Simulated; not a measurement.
# CuI: zone-centre modes as displacements

CuI (space group P3̄m1, No. 164). The arrows show how the atoms move in three of the vibrations at the zone centre; half a period later all arrows turn round. Modes computed with LDA by linear response (a plane-wave cutoff of 420 eV and 9 × 9 × 4 k-points), at the computed lattice constants.

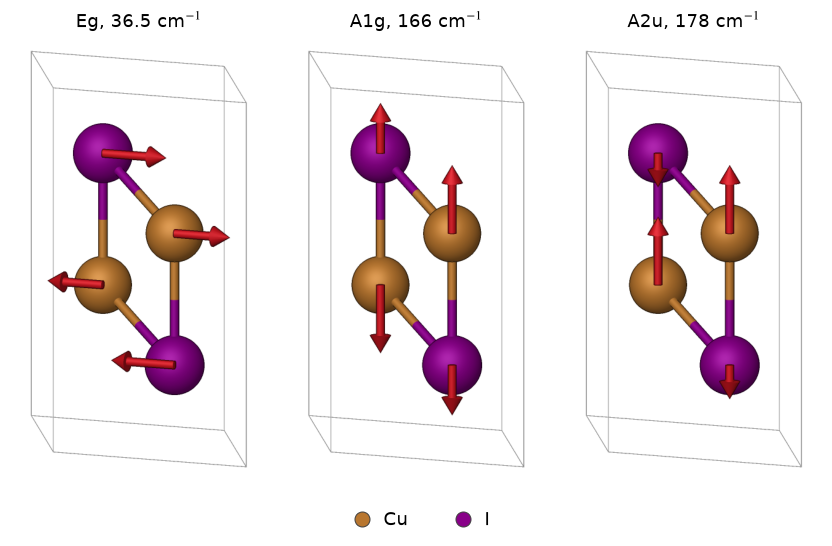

- The Eg mode at 36.5 cm⁻¹ is twofold, so the motion can also point elsewhere; in it I has 72 % of the kinetic energy. It absorbs no infrared light.
- The A1g mode at 166 cm⁻¹: I has 52 % of the kinetic energy. It absorbs no infrared light.
- The A2u mode at 178 cm⁻¹: Cu has 67 % of the kinetic energy. It absorbs infrared light.
- For polar vibrations these are the transverse frequencies; the longitudinal partner, which the crystal's own electric field lifts, lies higher.

Cost of the run (DFPT phonons, LDA, CuI, 4 atoms, k-mesh 9×9×4, cutoff 420 eV): 3.6 min of wall time on 2 threads of Intel Xeon Platinum 8488C (Sapphire Rapids), shared host.
